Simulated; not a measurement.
**LiBr+ (doublet): one geometry, many settings at distance Br1–Li2 = 2.045 Å**

What do other methods and options give for LiBr+ (doublet) at this geometry, and how long do they take?

Program: an electronic-structure code, Gaussian basis. Level of theory: the settings change from run to run. These are calculated values, not measurements.

67 further runs of the same task are left out: 52 for a known fault of the program, 10 that didn't finish, 5 set aside as unsound or not needed.

### Step 1. The system

The geometry derives from a PBE0/def2-TZVP stationary point (not a proven minimum). One bond is set to the value named and the two fragments are kept rigid. No spin-orbit coupling is included. The filled d shell of Br may be among the frozen orbitals whatever the setting's name suggests; the logs give the count.

2 atoms, charge 1, spin multiplicity 2.

Atoms are counted from 1 here; the program's logs count them from 0.

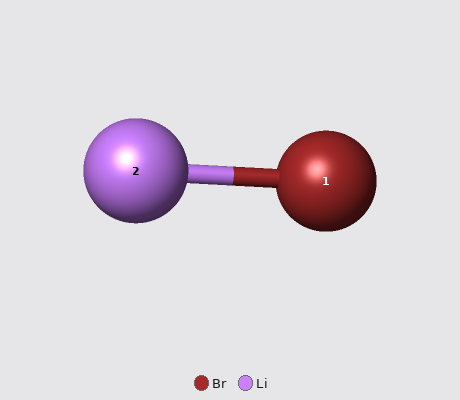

The structure; bromine red, lithium purple; atoms are numbered from 1 in the order of the file.

### Step 2. BCCD on ROHF/def2-SVPD

Contents of in.yaml:

```yaml
crystal:
  periodic: [false, false, false]
  atoms:
    - {symbol: Br, position_ang: [0.000000, 0.000000, 0.000000]}
    - {symbol: Li, position_ang: [0.000000, 0.000000, 2.045000]}
basis:
  gaussian: {orbitals: def2-SVPD}
total_charge: 1
magnetization: {spin_polarized: false, initial_magnetization: 1}
correlation: {method: bccd, electrons: outside_noble_gas}
```

Launch:

```sh
dft run in.yaml --threads 1 --pin off --events-out ev --progress --plain --max-ram 2393MiB
```

Standard output:

```text
Functional definition: HF
  name "HF"
  cite "Fock, Z. Phys. 61, 126 (1930) doi:10.1007/BF01340294"
  parent pbe
  exchange = exact_x
  correlation = 0
560 factors; integrals over basis functions are off by at most 4.3e-4 eV
mean field evaluation 1: about -70186.0872 eV, gradient 1.6e1 eV
mean field evaluation 2: about -70186.0974 eV, gradient 1.6e1 eV
mean field evaluation 4: about -70186.5975 eV, gradient 5.3e-1 eV
mean field evaluation 8: about -70186.5996 eV, gradient 7.0e-5 eV
mean field evaluation 16: about -70186.5827 eV, gradient 5.2e-1 eV
mean field evaluation 32: about -70185.7828 eV, gradient 2.2e-4 eV
mean field evaluation 64: about -70185.2550 eV, gradient 1.6e1 eV
mean field evaluation 96: about -70185.2550 eV, gradient 1.6e1 eV
mean field evaluation 128: about -70186.5996 eV, gradient 6.9e-4 eV
mean field -70186.59958570 eV, -2579.3099605885 hartree, gradient 9.1e-7 eV, S^2 0.750000; 9 other end points of the search recorded, 0 dependent functions left out
mean field evaluation 160: about -70186.4076 eV, gradient 5.9e0 eV
determinant -70186.59958570 eV, -2579.3099605885 hartree, with singles and doubles -70189.87341328 eV, -2579.4302715332 hartree
determinant -70185.78284337 eV, -2579.2799458616 hartree, with singles and doubles -70189.11170794 eV, -2579.4022793781 hartree
15 core orbitals not correlated: weight in the atoms' cores, before any rotation towards them, 1.000 or more for the frozen orbitals, at most 0.000 for the correlated occupied ones
reference -70186.59958570 eV, -2579.3099605885 hartree; 4, 3 occupied and 34, 35 virtual orbitals, 560 factors
second order -2.81017472 eV of doubles, -0.06812745 eV of singles
cycle   1  -3.27336707 eV  change   -1.0e-1 eV  update   9.8e-3
cycle   2  -3.27723654 eV  change   -3.9e-3 eV  update   2.9e-3
cycle   3  -3.27761247 eV  change   -3.8e-4 eV  update   9.8e-4
cycle   4  -3.27756295 eV  change    5.0e-5 eV  update   2.9e-4
cycle   5  -3.27755474 eV  change    8.2e-6 eV  update   9.7e-5
cycle   6  -3.27757017 eV  change   -1.5e-5 eV  update   3.4e-5
cycle   7  -3.27757598 eV  change   -5.8e-6 eV  update   1.1e-5
cycle   8  -3.27757566 eV  change    3.3e-7 eV  update   3.4e-6
Total energy: -70189.87716136 eV, -2579.4304092723 hartree
```

It took 3 s on 1 thread of Arm Neoverse V1, shared host.

From the report: correlation -3.2776 eV; largest double amplitude 0.03.

### Step 3. NEVPT2(7,5)/cc-pVDZ

Contents of in.yaml:

```yaml
crystal:
  periodic: [false, false, false]
  atoms:
    - {symbol: Br, position_ang: [0.000000, 0.000000, 0.000000]}
    - {symbol: Li, position_ang: [0.000000, 0.000000, 2.045000]}
basis:
  gaussian: {orbitals: cc-pVDZ, point_charges: [{charge: 0.50, position_ang: [4.210, 0.557, 0.338]}]}
total_charge: 1
magnetization: {spin_polarized: false, initial_magnetization: 1}
correlation: {method: sc_nevpt2, electrons: outside_noble_gas, active_space: {window: {electrons: 7, orbitals: 5}}}
output: {forces: true}
```

Same command.

Standard output:

```text
Functional definition: HF
  name "HF"
  cite "Fock, Z. Phys. 61, 126 (1930) doi:10.1007/BF01340294"
  parent pbe
  exchange = exact_x
  correlation = 0
445 factors; integrals over basis functions are off by at most 3.8e-4 eV
mean field evaluation 1: about -70192.3109 eV, gradient 1.3e1 eV
mean field evaluation 2: about -70192.3260 eV, gradient 1.3e1 eV
mean field evaluation 4: about -70192.7698 eV, gradient 3.5e-1 eV
mean field evaluation 8: about -70192.7710 eV, gradient 1.2e-3 eV
mean field evaluation 16: about -70192.7703 eV, gradient 1.1e-1 eV
mean field evaluation 32: about -70192.6860 eV, gradient 1.5e-4 eV
mean field evaluation 64: about -70192.6858 eV, gradient 6.5e-2 eV
mean field -70192.77100293 eV, -2579.5367559887 hartree, gradient 1.5e-6 eV, S^2 0.750000; 9 other end points of the search recorded, 0 dependent functions left out
reference -70192.77100293 eV, -2579.5367559887 hartree; 19, 18 occupied and 22, 23 virtual orbitals, 445 factors
state -70193.06544098 eV, -2579.5475763873 hartree
state -70193.06544098 eV, -2579.5475763873 hartree; corrected -70195.21040207 eV, -2579.6264022537 hartree
the calculation of the forces begins
Total energy: -70195.21040207 eV, -2579.6264022537 hartree
Atom 0 at     0.000000     0.000000     0.000000 Å, force    -0.044769    -0.005923    -3.770036 eV/Å
Atom 1 at     0.000000     0.000000     2.045000 Å, force    -0.235097    -0.031104     3.861765 eV/Å
Dipole moment:    -0.060094    -0.007951     1.498175 e Å
```

It took 3 s on 1 thread of Arm Neoverse V1, shared host.

From the report: 50 determinants; active occupations 2.00, 2.00, 1.99, 1.00, 0.01.

### Step 4. BCCD/cc-pVDZ

Contents of in.yaml:

```yaml
crystal:
  periodic: [false, false, false]
  atoms:
    - {symbol: Br, position_ang: [0.000000, 0.000000, 0.000000]}
    - {symbol: Li, position_ang: [0.000000, 0.000000, 2.045000]}
basis:
  gaussian: {orbitals: cc-pVDZ}
total_charge: 1
magnetization: {spin_polarized: false, initial_magnetization: 1}
hamiltonian: {xc: {name: r2SCAN}}
correlation: {method: bccd, electrons: outside_noble_gas, diis_vectors: 4}
output: {forces: true}
```

The command is unchanged.

Standard output:

```text
Functional definition: r2SCAN
  name "r2SCAN"
  cite "Furness, Kaplan, Ning, Perdew & Sun, J. Phys. Chem. Lett. 11, 8208 (2020) doi:10.1021/acs.jpclett.0c02405"
  cite "Furness, Kaplan, Ning, Perdew & Sun, J. Phys. Chem. Lett. 11, 9248 (2020) doi:10.1021/acs.jpclett.0c03077"
  parent r2scan
  parameter k0 = 0.174
  parameter k1 = 0.065
  parameter a1 = 4.9479
  exchange = r2scan_x(k0 = k0, k1 = k1, a1 = a1)
  correlation = r2scan_c
445 factors; integrals over basis functions are off by at most 3.8e-4 eV
mean field evaluation 1: about -70240.3326 eV, gradient 2.2e1 eV
mean field evaluation 2: about -70240.3306 eV, gradient 2.2e1 eV
mean field evaluation 4: about -70241.7891 eV, gradient 1.9e0 eV
mean field evaluation 8: about -70241.7663 eV, gradient 2.9e0 eV
mean field evaluation 16: about -70241.8071 eV, gradient 1.9e-6 eV
mean field evaluation 32: about -70241.0718 eV, gradient 2.2e-6 eV
mean field evaluation 64: about -70241.0729 eV, gradient 2.9e-3 eV
mean field -70241.80711589 eV, -2581.3387999019 hartree, gradient 2.8e-6 eV, S^2 0.750000; 7 other end points of the search recorded, 0 dependent functions left out
mean field evaluation 96: about -70194.3800 eV, gradient 2.7e-1 eV
15 core orbitals not correlated: weight in the atoms' cores, before any rotation towards them, 1.000 or more for the frozen orbitals, at most 0.000 for the correlated occupied ones
reference -70194.13339315 eV, -2579.5868229059 hartree; 4, 3 occupied and 22, 23 virtual orbitals, 445 factors
second order -2.60471002 eV of doubles, -0.09742735 eV of singles
cycle   1  -3.00134684 eV  change   -3.0e-1 eV  update   3.0e-2
cycle   2  -3.06266715 eV  change   -6.1e-2 eV  update   8.6e-3
cycle   3  -3.06731663 eV  change   -4.6e-3 eV  update   2.0e-3
cycle   4  -3.06748451 eV  change   -1.7e-4 eV  update   5.5e-4
cycle   5  -3.06744843 eV  change    3.6e-5 eV  update   2.6e-4
cycle   6  -3.06744222 eV  change    6.2e-6 eV  update   7.5e-5
cycle   7  -3.06743908 eV  change    3.1e-6 eV  update   2.8e-5
cycle   8  -3.06744009 eV  change   -1.0e-6 eV  update   1.0e-5
cycle   9  -3.06744268 eV  change   -2.6e-6 eV  update   3.0e-6
cycle  10  -3.06744367 eV  change   -9.9e-7 eV  update   1.0e-6
the calculation of the forces begins
Total energy: -70197.20083682 eV, -2579.6995493816 hartree
Atom 0 at     0.000000     0.000000     0.000000 Å, force     0.000000     0.000000    -3.762673 eV/Å
Atom 1 at     0.000000     0.000000     2.045000 Å, force    -0.000000    -0.000000     3.762673 eV/Å
Dipole moment:     0.000000     0.000000     1.496068 e Å
```

Wall time 17 s (1 thread of Arm Neoverse V1, shared host).

From the report: correlation -3.0674 eV; largest double amplitude 0.04.

### Step 5. BCCD/cc-pVDZ

Contents of in.yaml:

```yaml
crystal:
  periodic: [false, false, false]
  atoms:
    - {symbol: Br, position_ang: [0.000000, 0.000000, 0.000000]}
    - {symbol: Li, position_ang: [0.000000, 0.000000, 2.045000]}
basis:
  gaussian: {orbitals: cc-pVDZ}
total_charge: 1
magnetization: {spin_polarized: true, initial_magnetization: 1}
hamiltonian: {xc: {name: PBE}}
correlation: {method: bccd, electrons: outside_noble_gas}
accuracy: high
```

The command is unchanged.

Standard output:

```text
Functional definition: PBE
  name "PBE"
  cite "Perdew, Burke & Ernzerhof, Phys. Rev. Lett. 77, 3865 (1996) doi:10.1103/PhysRevLett.77.3865"
  parent pbe
  parameter kappa = 0.804
  parameter beta = 0.06672455060314922
  exchange = pbe_x(kappa = kappa, mu = beta*pi^2/3)
  correlation = pbe_c(beta = beta)
746 factors; integrals over basis functions are off by at most 4.6e-9 eV
mean field evaluation 1: about -70229.2855 eV, gradient 1.7e1 eV
mean field evaluation 2: about -70229.2834 eV, gradient 1.7e1 eV
mean field evaluation 4: about -70231.1203 eV, gradient 2.0e0 eV
mean field evaluation 8: about -70231.1461 eV, gradient 8.2e-1 eV
mean field evaluation 16: about -70231.1490 eV, gradient 9.7e-5 eV
mean field evaluation 32: about -70231.1490 eV, gradient 3.8e-6 eV
mean field evaluation 64: about -70231.0384 eV, gradient 9.6e-1 eV
mean field -70231.14899197 eV, -2580.9471210725 hartree, gradient 4.0e-8 eV, S^2 0.751326; 11 other end points of the search recorded, 0 dependent functions left out
15 core orbitals not correlated: weight in the atoms' cores, before any rotation towards them, 1.000 or more for the frozen orbitals, at most 0.000 for the correlated occupied ones
reference -70194.13100732 eV, -2579.5867352282 hartree; 4, 3 occupied and 22, 23 virtual orbitals, 746 factors
second order -2.59945872 eV of doubles, -0.07062180 eV of singles
cycle   1  -2.96155744 eV  change   -2.9e-1 eV  update   2.9e-2
cycle   2  -3.02435068 eV  change   -6.3e-2 eV  update   8.7e-3
cycle   3  -3.02936462 eV  change   -5.0e-3 eV  update   2.1e-3
cycle   4  -3.02966069 eV  change   -3.0e-4 eV  update   6.0e-4
cycle   5  -3.02964636 eV  change    1.4e-5 eV  update   2.7e-4
cycle   6  -3.02963487 eV  change    1.1e-5 eV  update   8.0e-5
cycle   7  -3.02963792 eV  change   -3.0e-6 eV  update   3.0e-5
cycle   8  -3.02964012 eV  change   -2.2e-6 eV  update   7.9e-6
cycle   9  -3.02963973 eV  change    3.9e-7 eV  update   2.3e-6
cycle  10  -3.02963976 eV  change   -2.6e-8 eV  update   6.7e-7
cycle  11  -3.02963979 eV  change   -3.5e-8 eV  update   2.0e-7
cycle  12  -3.02963977 eV  change    2.2e-8 eV  update   4.4e-8
cycle  13  -3.02963978 eV  change   -1.1e-8 eV  update   1.7e-8
cycle  14  -3.02963977 eV  change    1.1e-8 eV  update   8.5e-9
cycle  15  -3.02963963 eV  change    1.4e-7 eV  update   4.0e-8
cycle  16  -3.02963961 eV  change    1.9e-8 eV  update   1.1e-8
cycle  17  -3.02963961 eV  change   5.1e-10 eV  update   2.1e-9
cycle  18  -3.02963961 eV  change  -1.2e-10 eV  update  6.1e-10
Total energy: -70197.16064693 eV, -2579.6980724304 hartree
```

Wall time 13 s (1 thread of Arm Neoverse V1, shared host).

From the report: ⟨S²⟩ of the determinant 0.751 (pure doublet: 0.75); correlation -3.0296 eV; largest double amplitude 0.04.

### Step 6. CCSDT(Q)/B on ROHF/cc-pVDZ

Contents of in.yaml:

```yaml
crystal:
  periodic: [false, false, false]
  atoms:
    - {symbol: Br, position_ang: [0.000000, 0.000000, 0.000000]}
    - {symbol: Li, position_ang: [0.000000, 0.000000, 2.045000]}
basis:
  gaussian: {orbitals: cc-pVDZ}
total_charge: 1
magnetization: {spin_polarized: false, initial_magnetization: 1}
correlation: {method: ccsdt_q_b, electrons: outside_noble_gas}
output: {forces: true}
```

The command is unchanged.

Standard output:

```text
Functional definition: HF
  name "HF"
  cite "Fock, Z. Phys. 61, 126 (1930) doi:10.1007/BF01340294"
  parent pbe
  exchange = exact_x
  correlation = 0
748 factors; integrals over basis functions are off by at most 1.8e-7 eV
mean field evaluation 1: about -70193.8362 eV, gradient 1.3e1 eV
mean field evaluation 2: about -70193.8521 eV, gradient 1.3e1 eV
mean field evaluation 4: about -70194.2942 eV, gradient 3.5e-1 eV
mean field evaluation 8: about -70194.2956 eV, gradient 3.3e-4 eV
mean field evaluation 16: about -70194.2493 eV, gradient 3.1e0 eV
mean field evaluation 32: about -70193.5777 eV, gradient 5.1e-1 eV
mean field evaluation 64: about -70194.2956 eV, gradient 1.4e-3 eV
mean field evaluation 96: about -70194.2953 eV, gradient 2.4e-1 eV
mean field -70194.29564612 eV, -2579.5927855923 hartree, gradient 3.7e-6 eV, S^2 0.750000; 9 other end points of the search recorded, 0 dependent functions left out
mean field evaluation 128: about -70193.9916 eV, gradient 1.7e0 eV
determinant -70194.29564612 eV, -2579.5927855923 hartree, with singles and doubles -70197.33003395 eV, -2579.7042972884 hartree
determinant -70193.51013146 eV, -2579.5639184611 hartree, with singles and doubles -70196.58929744 eV, -2579.6770757239 hartree
15 core orbitals not correlated: weight in the atoms' cores, before any rotation towards them, 1.000 or more for the frozen orbitals, at most 0.000 for the correlated occupied ones
reference -70194.29564612 eV, -2579.5927855923 hartree; 4, 3 occupied and 22, 23 virtual orbitals, 748 factors
second order -2.59996723 eV of doubles, -0.06494822 eV of singles
cycle   1  -2.97305420 eV  change   -3.1e-1 eV  update   3.4e-2
cycle   2  -3.07531905 eV  change   -1.0e-1 eV  update   1.2e-2
cycle   3  -3.08316311 eV  change   -7.8e-3 eV  update   3.4e-3
cycle   4  -3.08400745 eV  change   -8.4e-4 eV  update   1.3e-3
cycle   5  -3.08377629 eV  change    2.3e-4 eV  update   5.5e-4
cycle   6  -3.08375440 eV  change    2.2e-5 eV  update   2.6e-4
cycle   7  -3.08384470 eV  change   -9.0e-5 eV  update   1.0e-4
cycle   8  -3.08385037 eV  change   -5.7e-6 eV  update   3.4e-5
cycle   9  -3.08383775 eV  change    1.3e-5 eV  update   1.2e-5
cycle  10  -3.08383632 eV  change    1.4e-6 eV  update   4.1e-6
cycle  11  -3.08383687 eV  change   -5.5e-7 eV  update   1.7e-6
cycle  12  -3.08383780 eV  change   -9.3e-7 eV  update   7.0e-7
cycle  13  -3.08383787 eV  change   -6.6e-8 eV  update   2.7e-7
perturbative correction -0.00384525 eV, -0.0001413102 hartree
the calculation of the forces begins
Total energy: -70197.38332923 eV, -2579.7062558540 hartree
Atom 0 at     0.000000     0.000000     0.000000 Å, force    -0.000000    -0.000000    -3.758048 eV/Å
Atom 1 at     0.000000     0.000000     2.045000 Å, force     0.000000     0.000000     3.758048 eV/Å
Dipole moment:    -0.000000    -0.000000     1.492514 e Å
```

It took 23 s on 1 thread of Arm Neoverse V1, shared host; peak memory 0.35 GiB.

From the report: correlation -3.0877 eV; T1 0.012; largest double amplitude 0.04.

### Step 7. The runs in one table

Where basis and cores are those of an earlier FCI/cc-pVDZ run (-70197.3836 eV), and the state is the same kind, the miss against it is given.

```csv
level,correlated,functions,energy (eV),from FCI (meV),time
BCCD on ROHF/def2-SVPD,outside noble gas,53,-70189.8772,,3 s
"NEVPT2(7,5)/cc-pVDZ (beside a point charge)",outside noble gas,41,-70195.2104,,3 s
BCCD/cc-pVDZ (on r2SCAN orbitals),outside noble gas,41,-70197.2008,182.7,17 s
BCCD/cc-pVDZ (on PBE orbitals),outside noble gas,41,-70197.1606,222.9,13 s
CCSDT(Q)/B on ROHF/cc-pVDZ,outside noble gas,41,-70197.3833,0.2,23 s
```

### Step 8. Summary of results

| quantity | value |
| --- | --- |
| runs | 5 |
| quickest | NEVPT2(7,5)/cc-pVDZ (beside a point charge), 3 s |
| slowest | CCSDT(Q)/B on ROHF/cc-pVDZ, 23 s |

Total energies in different bases, with other cores or another treatment of relativity can't be set against each other. CCSDT(Q)/B on ROHF/cc-pVDZ took 8 times as long as NEVPT2(7,5)/cc-pVDZ (beside a point charge); the jobs differ in more than the method. Among the correlated runs with a miss given, it spans +0 to +223 meV. Cores frozen from Kohn-Sham orbitals shift the total energy.
